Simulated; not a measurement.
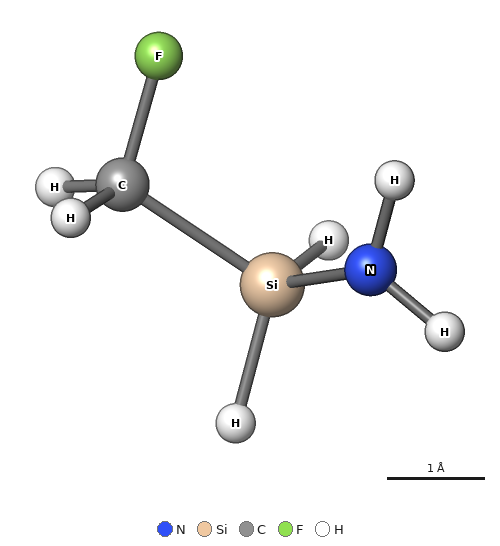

Fig. 1: The structure (ball-and-stick view, seen at a tilt).

# Single-point calculation, with input and output: CH₆FNSi

- system: CH₆FNSi, multiplicity 7, SMILES N[SiH2]CF
- method: UKS PBE0/cc-pVTZ

Some settings of this run were made unusual or wrong on purpose. The geometry comes from this level: PBE0-D4/def2-TZVP.

**Log**
```
Functional definition: PBE0
  name "PBE0"
  cite "Adamo & Barone, J. Chem. Phys. 110, 6158 (1999) doi:10.1063/1.478522"
  cite "Perdew, Burke & Ernzerhof, Phys. Rev. Lett. 77, 3865 (1996) doi:10.1103/PhysRevLett.77.3865"
  parent pbe
  parameter a = 0.25
  parameter kappa = 0.804
  parameter beta = 0.06672455060314922
  exchange = (1 - a)*pbe_x(kappa = kappa, mu = beta*pi^2/3) + a*exact_x
  correlation = pbe_c(beta = beta)
1141 factors; their error is unknown
mean field evaluation 1: about -13177.0708 eV, gradient 5.4e1 eV
mean field evaluation 2: about -13139.2408 eV, gradient 1.1e2 eV
mean field evaluation 4: about -13184.1070 eV, gradient 3.2e1 eV
mean field evaluation 8: about -13191.3610 eV, gradient 4.3e0 eV
mean field evaluation 16: about -13191.6398 eV, gradient 8.2e-2 eV
mean field evaluation 32: about -13191.6401 eV, gradient 5.4e-5 eV
mean field -13191.64013228 eV, -484.7838332463 hartree, gradient 2.0e-5 eV, S^2 12.010711; 4 other end points of the search recorded, 0 dependent functions left out
the calculation of the forces begins
reference -13191.64016921 eV, -484.7838346037 hartree; 24, 18 occupied and 184, 190 virtual orbitals, 1141 factors
Total energy: -13191.64016921 eV, -484.7838346037 hartree
Atom 0 at    -1.097799     1.172968     0.031154 Å, force    -2.075701     1.372584     1.262912 eV/Å
Atom 1 at     0.084028     0.168477    -0.704877 Å, force     0.817602    -0.774267    -0.464754 eV/Å
Atom 2 at     0.861241    -0.887354     0.656328 Å, force     2.486951    -1.877893     1.490562 eV/Å
Atom 3 at    -0.139250    -1.643728     1.274894 Å, force    -1.138312    -1.230788     1.158953 eV/Å
Atom 4 at    -1.469831     1.963522    -0.469698 Å, force    -0.372979     1.705094    -0.527558 eV/Å
Atom 5 at    -1.810517     0.743138     0.600447 Å, force    -1.646937    -0.595502     1.652149 eV/Å
Atom 6 at    -0.417935    -0.762042    -1.758865 Å, force     0.049546    -1.162397    -1.158526 eV/Å
Atom 7 at     1.125022     1.039381    -1.314420 Å, force     2.909786     1.654176    -2.559971 eV/Å
Atom 8 at     1.614360    -1.578719     0.263671 Å, force    -0.317461    -0.087519    -0.821574 eV/Å
Atom 9 at     1.333882    -0.266742     1.424366 Å, force    -0.712496     0.996512    -0.032193 eV/Å
Dipole moment:     0.058270     0.075900     0.165805 e Å
```

This output came from the following input.

**Input file**
```yaml
crystal:
  periodic: [false, false, false]
  atoms:
    - {symbol: N, position_ang: [-1.097799, 1.172968, 0.031154]}
    - {symbol: Si, position_ang: [0.084028, 0.168477, -0.704877]}
    - {symbol: C, position_ang: [0.861241, -0.887354, 0.656328]}
    - {symbol: F, position_ang: [-0.139250, -1.643728, 1.274894]}
    - {symbol: H, position_ang: [-1.469831, 1.963522, -0.469698]}
    - {symbol: H, position_ang: [-1.810517, 0.743138, 0.600447]}
    - {symbol: H, position_ang: [-0.417935, -0.762042, -1.758865]}
    - {symbol: H, position_ang: [1.125022, 1.039381, -1.314420]}
    - {symbol: H, position_ang: [1.614360, -1.578719, 0.263671]}
    - {symbol: H, position_ang: [1.333882, -0.266742, 1.424366]}
basis:
  gaussian: {orbitals: cc-pVTZ}
magnetization: {spin_polarized: true, initial_magnetization: 6}
hamiltonian: {xc: {name: PBE0}}
output: {forces: true}
```

Run as:
```bash
dft run in.yaml --threads 2 --pin off --events-out ev --progress --plain --max-ram 4352MiB
```

**What the run reported**

| quantity | value |
| --- | --- |
| outcome | converged |
| total energy | −13191.6402 eV |
| ⟨S²⟩ | 12.011 |
| SCF solution under orbital rotations | stable |
| largest force (length of the vector) | 4.214 eV/Å |
| dipole moment | 0.92 D |
| hardware | 2 threads of Arm Neoverse V2, 23 GiB of memory available, shared host |
| wall time | 12 s (CPU time 22 s) |
| peak memory | 0.54 GiB |

This input holds a deliberate fault: spin. The run converged all the same; its numbers are those of the faulty input and shouldn't be used.
